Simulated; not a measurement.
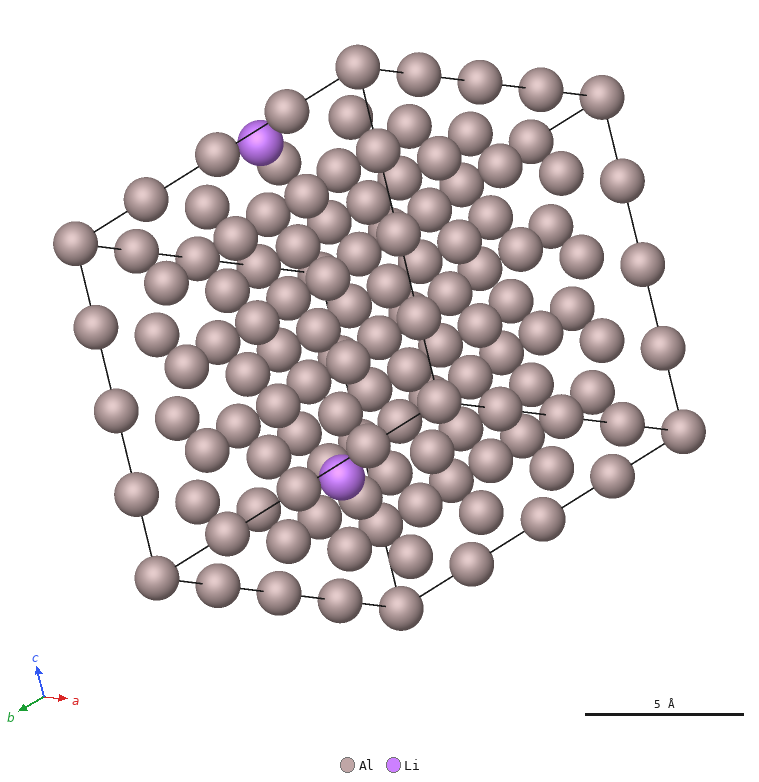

Fig. 1: The input geometry (spheres-only view of the cell of the calculation, seen at an oblique angle).

Geometry relaxation, with input and output: LiAl64 (part 1 of 4)

- system: LiAl64 (defect cell, 65 atoms in the cell)
- method: DFT PBE, scalar-relativistic, plane waves, PAW, spin-polarised

The structure derives from a Materials Project entry.

Output
```
settings of this run that can trade accuracy for cost: output.eigenvalues: false. Do not mix this run's numbers with those of runs without the same settings; the input reference describes each key
Engine: dft, aarch64-unknown-linux-gnu
Pseudopotentials: kind: paw
Pseudopotential: Al, paw, valence charge 3, recommended cutoff 420 eV (normal), Al.paw
Pseudopotential: Li, paw, valence charge 3, recommended cutoff 420 eV (normal), Li.paw
Functional definition: PBE
  parameter kappa = 0.804
  parameter beta = 0.06672455060314922
  exchange = pbe_x(kappa = kappa, mu = beta*pi^2/3)
  correlation = pbe_c(beta = beta)
Crystal: 65 atoms, lattice volume = 1031.406 Å³
Basis set: ecut = 420 eV, 20209 PW (Γ), exchange–correlation on 150×150×150 points (8 copies of the dense FFT grid, shifted against one another)
Bands: 164, of which v1, the nominal top of the filled ones, is band 98 counted from 1 (97 counted from 0)
Symmetry: 1 space group operations
Space group: P1 (ITA 1), of the structure as read, at distance tolerance 1.0e-4 Å
Magnetic group: BNS 1.1 (UNI 1), of the structure as read, at distance tolerance 1.0e-4 Å
k-points: 1
Non-local potential: Al, projectors of the file, l = 0: 2, l = 1: 2, l = 2: 1
Non-local potential: Li, projectors of the file, l = 0: 3, l = 1: 2, l = 2: 1
PAW form: soft (Blöchl's): semilocal exchange-correlation on the pseudo side does not see the compensation charge
PAW one-centre angular grid: Al, 110 points (default); XC on 64 Gauss nodes
PAW one-centre angular grid: Li, 110 points (default); XC on 64 Gauss nodes
Initial density: superposition of atomic densities (chi_scale 0.1, normalization cell, long waves kept (reshape's long-wave potential 0.05 eV rms))
Starting moments: Σ|m| = 2 μB on 4 of 65 sites
Initial wavefunctions: pseudopotential atomic-orbital guess
Functional: x = pbe(κ = 0.804, μ = 0.2195149727645171), c = pbe(β = 0.06672455060314922)
SCF iter   1: F=—  HF=-34584.122547 eV  |F-HF|=—  |Δ(HF+E_count)|=         —  Δρ=2.05e-2 (↑1.71e-2 ↓2.05e-2)  dr2=7.90e1  dr2_m=4.97e-1  M=2.484 μB ∫|m|=2.492 μB  β_m=0.30  ethr=3.10e-3  ⟨swp⟩=14.5  Hψ=2366  notcnv=0
preconditioner: auto → Kerker (q_TF=auto, 2.067 Å⁻¹)  [metal: Δε(μ)=0.006 eV  Ē_g=6.609 eV  σ=0.050 eV  W_gap=0.07  n_scr=140 (ndim 8)  ℏωp=16.1 eV  f_vac=0.000  D(μ)=117.86/eV (n_scr^D=1600)]
spin=Collinear: Kerker preconditioning applied to the charge; magnetization (m = ρ↑ − ρ↓) channel mixes plain (no charge-response kernel on spin).
SCF iter   2: F=—  HF=-34578.340625 eV  |F-HF|=—  |Δ(HF+E_count)|=    5.78e0  Δρ=1.39e-2 (↑1.22e-2 ↓1.39e-2)  dr2=2.70e1  dr2_m=2.65e-1  M=4.170 μB ∫|m|=4.171 μB  β_m=0.30  ethr=3.10e-3  ⟨swp⟩=3.0  Hψ=454  notcnv=0  defer=57
SCF iter   3: F=—  HF=-34574.903692 eV  |F-HF|=—  |Δ(HF+E_count)|=    3.44e0  Δρ=7.50e-3 (↑7.50e-3 ↓6.44e-3)  dr2=4.53e0  dr2_m=1.71e-1  M=6.360 μB ∫|m|=6.361 μB  β_m=0.30  ethr=3.10e-3  ⟨swp⟩=4.5  Hψ=642  notcnv=0  defer=68
SCF iter   4: F=—  HF=-34574.693691 eV  |F-HF|=—  |Δ(HF+E_count)|=   2.10e-1  Δρ=6.39e-3 (↑6.39e-3 ↓5.93e-3)  dr2=8.58e-1  dr2_m=2.12e-1  M=11.296 μB ∫|m|=11.296 μB  β_m=0.30  ethr=2.32e-3  ⟨swp⟩=1.0  Hψ=315  notcnv=0  defer=86
SCF iter   5: F=—  HF=-34574.589982 eV  |F-HF|=—  |Δ(HF+E_count)|=   1.04e-1  Δρ=5.17e-3 (↑5.17e-3 ↓4.83e-3)  dr2=3.01e-1  dr2_m=2.21e-1  M=14.627 μB ∫|m|=14.627 μB  β_m=0.30  ethr=4.40e-4  ⟨swp⟩=2.5  Hψ=649  notcnv=0  defer=98
SCF iter   6: F=—  HF=-34574.794110 eV  |F-HF|=—  |Δ(HF+E_count)|=   2.04e-1  Δρ=4.32e-3 (↑4.32e-3 ↓4.22e-3)  dr2=4.42e-2  dr2_m=1.69e-1  M=16.344 μB ∫|m|=16.345 μB  β_m=0.30  ethr=1.54e-4  ⟨swp⟩=1.5  Hψ=232  notcnv=0  defer=98
SCF iter   7: F=—  HF=-34574.965925 eV  |F-HF|=—  |Δ(HF+E_count)|=   1.72e-1  Δρ=3.30e-3 (↑3.26e-3 ↓3.30e-3)  dr2=7.71e-3  dr2_m=1.01e-1  M=16.897 μB ∫|m|=16.898 μB  β_m=0.30  ethr=2.27e-5  ⟨swp⟩=2.0  Hψ=423  notcnv=0  defer=98
SCF iter   8: F=—  HF=-34575.072409 eV  |F-HF|=—  |Δ(HF+E_count)|=   1.06e-1  Δρ=2.39e-3 (↑2.39e-3 ↓2.39e-3)  dr2=2.42e-3  dr2_m=5.36e-2  M=17.004 μB ∫|m|=17.006 μB  β_m=0.30  ethr=3.95e-6  ⟨swp⟩=2.5  Hψ=466  notcnv=0  defer=98
Mixer restart at iter 8: flushing history
spin-set hold released at iteration 8 (site moments contracting): the magnetisation degrees of freedom join the quasi-Newton model from the next iteration; the mixer history was flushed
SCF iter   9: F=—  HF=-34575.130191 eV  |F-HF|=—  |Δ(HF+E_count)|=   5.78e-2  Δρ=1.75e-3 (↑1.75e-3 ↓1.72e-3)  dr2=2.27e-3  dr2_m=2.81e-2  M=17.054 μB ∫|m|=17.059 μB  β_m=0.65  ethr=1.24e-6  ⟨swp⟩=2.0  Hψ=430  notcnv=0  defer=98
SCF iter  10: F=—  HF=-34575.200026 eV  |F-HF|=—  |Δ(HF+E_count)|=   6.98e-2  Δρ=3.87e-4 (↑3.27e-4 ↓3.87e-4)  dr2=6.19e-3  dr2_m=8.15e-4  M=17.550 μB ∫|m|=17.563 μB  β_m=0.82  ethr=1.17e-6  ⟨swp⟩=2.5  Hψ=434  notcnv=0  defer=98
SCF iter  11: F=—  HF=-34575.201557 eV  |F-HF|=—  |Δ(HF+E_count)|=   1.53e-3  Δρ=2.06e-4 (↑1.59e-4 ↓2.06e-4)  dr2=7.37e-4  dr2_m=2.12e-4  M=17.625 μB ∫|m|=17.641 μB  β_m=0.91  ethr=1.17e-6  ⟨swp⟩=2.0  Hψ=462  notcnv=0  defer=98
SCF iter  12: F=—  HF=-34575.202397 eV  |F-HF|=—  |Δ(HF+E_count)|=   8.40e-4  Δρ=1.45e-4 (↑9.07e-5 ↓1.45e-4)  dr2=6.45e-4  dr2_m=9.54e-5  M=17.734 μB ∫|m|=17.750 μB  β_m=0.96  ethr=3.78e-7  ⟨swp⟩=2.0  Hψ=479  notcnv=0  defer=98
SCF iter  13: F=—  HF=-34575.202864 eV  |F-HF|=—  |Δ(HF+E_count)|=   4.67e-4  Δρ=8.18e-5 (↑5.62e-5 ↓8.18e-5)  dr2=1.13e-4  dr2_m=3.58e-5  M=17.841 μB ∫|m|=17.856 μB  β_m=0.98  ethr=3.31e-7  ⟨swp⟩=2.0  Hψ=430  notcnv=0  defer=98
SCF iter  14: F=—  HF=-34575.203090 eV  |F-HF|=—  |Δ(HF+E_count)|=   2.26e-4  Δρ=7.19e-5 (↑4.34e-5 ↓7.19e-5)  dr2=1.57e-4  dr2_m=2.39e-5  M=17.931 μB ∫|m|=17.946 μB  β_m=0.99  ethr=5.79e-8  ⟨swp⟩=2.5  Hψ=431  notcnv=0  defer=98
SCF iter  15: F=—  HF=-34575.203249 eV  |F-HF|=—  |Δ(HF+E_count)|=   1.59e-4  Δρ=3.91e-5 (↑2.48e-5 ↓3.91e-5)  dr2=5.03e-5  dr2_m=6.69e-6  M=18.044 μB ∫|m|=18.058 μB  β_m=0.99  ethr=5.79e-8  ⟨swp⟩=2.5  Hψ=432  notcnv=0  defer=98
SCF iter  16: F=-34575.203290 eV  HF=-34575.203290 eV  |F-HF|=4.98e-7  |Δ(HF+E_count)|=   4.14e-5  Δρ=1.05e-5 (↑7.61e-6 ↓1.05e-5)  dr2=2.81e-6  dr2_m=5.43e-7  M=18.113 μB ∫|m|=18.127 μB  ethr=2.58e-8  ⟨swp⟩=4.0  Hψ=771  notcnv=0
SCF 1 converged in 16 iterations: F = -34575.203290 eV  dr2 = 2.81e-6
  greatest PAW one-centre occupation: 1.002 electrons in one spin orbital (limit 2), on the Li atom at site 64 (counted from 0), in its partial waves of l = 0
relax step   1: F+E_penalty+E_count = -34575.20328974 eV  Δ(F+E_penalty+E_count) = +0.000e0 eV  max|allowed force component| = 7.646e0 eV/Å  Δτ_max = 0.0000 Å  (16 SCF iters, dr2 threshold 6.25e-5 eV, accepted)
Initial density: handed on by an earlier stage of this run
Starting moments: Σ|m| = 2 μB on 4 of 65 sites; this step starts from the density that it was given
Initial wavefunctions: those handed on with the density
iter 1 solved again at ethr=3.22e-4 eV; its pass at ethr=3.10e-3 eV (dr2=6.27e-1 eV) is discarded
SCF iter   1: F=—  HF=-34577.143937 eV  |F-HF|=—  |Δ(HF+E_count)|=         —  Δρ=2.47e-3 (↑2.47e-3 ↓1.92e-3)  dr2=6.19e-1  dr2_m=1.28e-2  M=19.137 μB ∫|m|=19.148 μB  β_m=0.30  ethr=3.22e-4  ⟨swp⟩=1.0  Hψ=1152  notcnv=0  defer=102
preconditioner: auto → Kerker (q_TF=auto, 2.067 Å⁻¹)  [metal: Δε(μ)=0.025 eV  Ē_g=6.565 eV  σ=0.050 eV  W_gap=0.28  n_scr=140 (ndim 8)  ℏωp=16.1 eV  f_vac=0.000  D(μ)=81.45/eV (n_scr^D=958)]
spin=Collinear: Kerker preconditioning applied to the charge; magnetization (m = ρ↑ − ρ↓) channel mixes plain (no charge-response kernel on spin).
SCF iter   2: F=—  HF=-34577.099452 eV  |F-HF|=—  |Δ(HF+E_count)|=   4.45e-2  Δρ=1.77e-3 (↑1.77e-3 ↓1.39e-3)  dr2=2.84e-1  dr2_m=6.97e-3  M=19.123 μB ∫|m|=19.133 μB  β_m=0.64  ethr=3.18e-4  ⟨swp⟩=1.0  Hψ=226  notcnv=0  defer=102
SCF iter   3: F=—  HF=-34577.066109 eV  |F-HF|=—  |Δ(HF+E_count)|=   3.33e-2  Δρ=3.29e-4 (↑3.29e-4 ↓2.40e-4)  dr2=2.51e-3  dr2_m=3.52e-4  M=19.119 μB ∫|m|=19.129 μB  β_m=0.82  ethr=1.46e-4  ⟨swp⟩=2.5  Hψ=419  notcnv=0  defer=102
SCF iter   4: F=—  HF=-34577.067264 eV  |F-HF|=—  |Δ(HF+E_count)|=   1.15e-3  Δρ=1.06e-4 (↑1.06e-4 ↓5.73e-5)  dr2=2.20e-4  dr2_m=4.04e-5  M=19.132 μB ∫|m|=19.141 μB  β_m=0.91  ethr=1.29e-6  ⟨swp⟩=2.0  Hψ=531  notcnv=0  defer=101
SCF iter   5: F=—  HF=-34577.067428 eV  |F-HF|=—  |Δ(HF+E_count)|=   1.64e-4  Δρ=3.74e-5 (↑3.74e-5 ↓1.93e-5)  dr2=3.03e-5  dr2_m=5.63e-6  M=19.141 μB ∫|m|=19.150 μB  β_m=0.95  ethr=1.13e-7  ⟨swp⟩=2.0  Hψ=423  notcnv=0  defer=101
SCF iter   6: F=-34577.067453 eV  HF=-34577.067453 eV  |F-HF|=1.34e-7  |Δ(HF+E_count)|=   2.54e-5  Δρ=1.46e-5 (↑1.46e-5 ↓6.63e-6)  dr2=4.01e-6  dr2_m=7.79e-7  M=19.143 μB ∫|m|=19.152 μB  ethr=1.55e-8  ⟨swp⟩=3.0  Hψ=712  notcnv=0
SCF 2 converged in 6 iterations: F = -34577.067453 eV  dr2 = 4.01e-6
  greatest PAW one-centre occupation: 1.001 electrons in one spin orbital (limit 2), on the Li atom at site 64 (counted from 0), in its partial waves of l = 0
relax step   2: F+E_penalty+E_count = -34577.06745328 eV  Δ(F+E_penalty+E_count) = -1.864e0 eV  max|allowed force component| = 6.344e0 eV/Å  Δτ_max = 0.1037 Å  (6 SCF iters, dr2 threshold 1.00e-4 eV, accepted)
[... from here on the SCF iterations and repeated set-up lines of each step are left out, up to the last step ...]
SCF 3 converged in 6 iterations: F = -34579.463466 eV  dr2 = 1.46e-6
relax step   3: F+E_penalty+E_count = -34579.46346562 eV  Δ(F+E_penalty+E_count) = -2.396e0 eV  max|allowed force component| = 3.139e0 eV/Å  Δτ_max = 0.1938 Å  (6 SCF iters, dr2 threshold 1.00e-4 eV, accepted)
SCF 4 converged in 7 iterations: F = -34581.133045 eV  dr2 = 1.59e-6
relax step   4: F+E_penalty+E_count = -34581.13304534 eV  Δ(F+E_penalty+E_count) = -1.670e0 eV  max|allowed force component| = 1.962e0 eV/Å  Δτ_max = 0.2000 Å  (7 SCF iters, dr2 threshold 1.00e-4 eV, accepted)
SCF 5 converged in 7 iterations: F = -34582.993613 eV  dr2 = 1.21e-6
relax step   5: F+E_penalty+E_count = -34582.99361256 eV  Δ(F+E_penalty+E_count) = -1.861e0 eV  max|allowed force component| = 8.646e-1 eV/Å  Δτ_max = 0.1969 Å  (7 SCF iters, dr2 threshold 1.00e-4 eV, accepted)
SCF 6 converged in 7 iterations: F = -34584.238476 eV  dr2 = 1.45e-6
relax step   6: F+E_penalty+E_count = -34584.23847598 eV  Δ(F+E_penalty+E_count) = -1.245e0 eV  max|allowed force component| = 9.910e-1 eV/Å  Δτ_max = 0.1963 Å  (7 SCF iters, dr2 threshold 1.00e-4 eV, accepted)
SCF 7 converged in 7 iterations: F = -34585.115425 eV  dr2 = 1.41e-6
relax step   7: F+E_penalty+E_count = -34585.11542490 eV  Δ(F+E_penalty+E_count) = -8.769e-1 eV  max|allowed force component| = 7.308e-1 eV/Å  Δτ_max = 0.2000 Å  (7 SCF iters, dr2 threshold 1.00e-4 eV, accepted)
SCF 8 converged in 8 iterations: F = -34585.882007 eV  dr2 = 5.71e-7
relax step   8: F+E_penalty+E_count = -34585.88200662 eV  Δ(F+E_penalty+E_count) = -7.666e-1 eV  max|allowed force component| = 3.137e-1 eV/Å  Δτ_max = 0.1941 Å  (8 SCF iters, dr2 threshold 1.00e-4 eV, accepted)
SCF 9 converged in 8 iterations: F = -34586.350871 eV  dr2 = 5.85e-8
relax step   9: F+E_penalty+E_count = -34586.35087108 eV  Δ(F+E_penalty+E_count) = -4.689e-1 eV  max|allowed force component| = 2.219e-1 eV/Å  Δτ_max = 0.2000 Å  (8 SCF iters, dr2 threshold 1.81e-5 eV, accepted)
SCF 10 converged in 14 iterations: F = -34586.666584 eV  dr2 = 8.09e-8
relax step  10: F+E_penalty+E_count = -34586.66658431 eV  Δ(F+E_penalty+E_count) = -3.157e-1 eV  max|allowed force component| = 2.597e-1 eV/Å  Δτ_max = 0.1948 Å  (14 SCF iters, dr2 threshold 9.07e-6 eV, accepted)
SCF 11 converged in 11 iterations: F = -34586.909488 eV  dr2 = 5.99e-8
relax step  11: F+E_penalty+E_count = -34586.90948784 eV  Δ(F+E_penalty+E_count) = -2.429e-1 eV  max|allowed force component| = 2.322e-1 eV/Å  Δτ_max = 0.1922 Å  (11 SCF iters, dr2 threshold 3.38e-5 eV, accepted)
SCF 12 converged in 10 iterations: F = -34587.043806 eV  dr2 = 4.08e-7
relax step  12: F+E_penalty+E_count = -34587.04380578 eV  Δ(F+E_penalty+E_count) = -1.343e-1 eV  max|allowed force component| = 1.806e-1 eV/Å  Δτ_max = 0.1379 Å  (10 SCF iters, dr2 threshold 4.31e-5 eV, accepted)
SCF 13 converged in 9 iterations: F = -34587.109930 eV  dr2 = 3.44e-8
relax step  13: F+E_penalty+E_count = -34587.10992953 eV  Δ(F+E_penalty+E_count) = -6.612e-2 eV  max|allowed force component| = 6.620e-2 eV/Å  Δτ_max = 0.0573 Å  (9 SCF iters, dr2 threshold 1.97e-5 eV, accepted)
SCF 14 converged in 13 iterations: F = -34587.148468 eV  dr2 = 8.76e-10
relax step  14: F+E_penalty+E_count = -34587.14846789 eV  Δ(F+E_penalty+E_count) = -3.854e-2 eV  max|allowed force component| = 6.658e-2 eV/Å  Δτ_max = 0.0772 Å  (13 SCF iters, accepted)
SCF 15 converged in 15 iterations: F = -34587.211308 eV  dr2 = 1.09e-9
relax step  15: F+E_penalty+E_count = -34587.21130816 eV  Δ(F+E_penalty+E_count) = -6.284e-2 eV  max|allowed force component| = 1.227e-1 eV/Å  Δτ_max = 0.1973 Å  (15 SCF iters, accepted)
SCF 16 converged in 9 iterations: F = -34587.246586 eV  dr2 = 5.55e-8
relax step  16: F+E_penalty+E_count = -34587.24658641 eV  Δ(F+E_penalty+E_count) = -3.528e-2 eV  max|allowed force component| = 1.274e-1 eV/Å  Δτ_max = 0.0826 Å  (9 SCF iters, dr2 threshold 1.50e-5 eV, accepted)
SCF 17 converged in 10 iterations: F = -34587.296055 eV  dr2 = 2.78e-7
relax step  17: F+E_penalty+E_count = -34587.29605478 eV  Δ(F+E_penalty+E_count) = -4.947e-2 eV  max|allowed force component| = 9.005e-2 eV/Å  Δτ_max = 0.1038 Å  (10 SCF iters, dr2 threshold 1.62e-5 eV, accepted)
SCF 18 converged in 13 iterations: F = -34587.352248 eV  dr2 = 2.06e-8
relax step  18: F+E_penalty+E_count = -34587.35224827 eV  Δ(F+E_penalty+E_count) = -5.619e-2 eV  max|allowed force component| = 1.635e-1 eV/Å  Δτ_max = 0.1706 Å  (13 SCF iters, dr2 threshold 4.05e-6 eV, accepted)
SCF 19 converged in 14 iterations: F = -34587.456317 eV  dr2 = 1.52e-7
relax step  19: F+E_penalty+E_count = -34587.45631730 eV  Δ(F+E_penalty+E_count) = -1.041e-1 eV  max|allowed force component| = 1.696e-1 eV/Å  Δτ_max = 0.1948 Å  (14 SCF iters, dr2 threshold 1.33e-5 eV, accepted)
SCF 20 converged in 12 iterations: F = -34587.553106 eV  dr2 = 6.90e-8
relax step  20: F+E_penalty+E_count = -34587.55310590 eV  Δ(F+E_penalty+E_count) = -9.679e-2 eV  max|allowed force component| = 2.023e-1 eV/Å  Δτ_max = 0.1938 Å  (12 SCF iters, dr2 threshold 2.88e-5 eV, accepted)
SCF 21 converged in 11 iterations: F = -34587.638569 eV  dr2 = 2.34e-7
relax step  21: F+E_penalty+E_count = -34587.63856865 eV  Δ(F+E_penalty+E_count) = -8.546e-2 eV  max|allowed force component| = 1.207e-1 eV/Å  Δτ_max = 0.1408 Å  (11 SCF iters, dr2 threshold 4.09e-5 eV, accepted)
SCF 22 converged in 13 iterations: F = -34587.704845 eV  dr2 = 1.24e-7
relax step  22: F+E_penalty+E_count = -34587.70484462 eV  Δ(F+E_penalty+E_count) = -6.628e-2 eV  max|allowed force component| = 8.570e-2 eV/Å  Δτ_max = 0.0947 Å  (13 SCF iters, dr2 threshold 5.19e-6 eV, accepted)
SCF 23 converged in 13 iterations: F = -34587.741922 eV  dr2 = 2.58e-8
relax step  23: F+E_penalty+E_count = -34587.74192202 eV  Δ(F+E_penalty+E_count) = -3.708e-2 eV  max|allowed force component| = 6.634e-2 eV/Å  Δτ_max = 0.0947 Å  (13 SCF iters, dr2 threshold 2.61e-6 eV, accepted)
SCF 24 converged in 14 iterations: F = -34587.761720 eV  dr2 = 5.43e-10
relax step  24: F+E_penalty+E_count = -34587.76172047 eV  Δ(F+E_penalty+E_count) = -1.980e-2 eV  max|allowed force component| = 3.527e-2 eV/Å  Δτ_max = 0.0476 Å  (14 SCF iters, accepted)
```

The run behind this (65 atoms in its input) took 4.6 min (wall time) on 4 threads of Arm Neoverse V1, with a peak memory of 1.4 GiB. Launch command: `dft run input.yaml --threads 4 --pin off --max-ram 10240MiB --backend cpu --events-out ev --progress --plain --runs-dir out`. The host was shared, and the program was a development build.
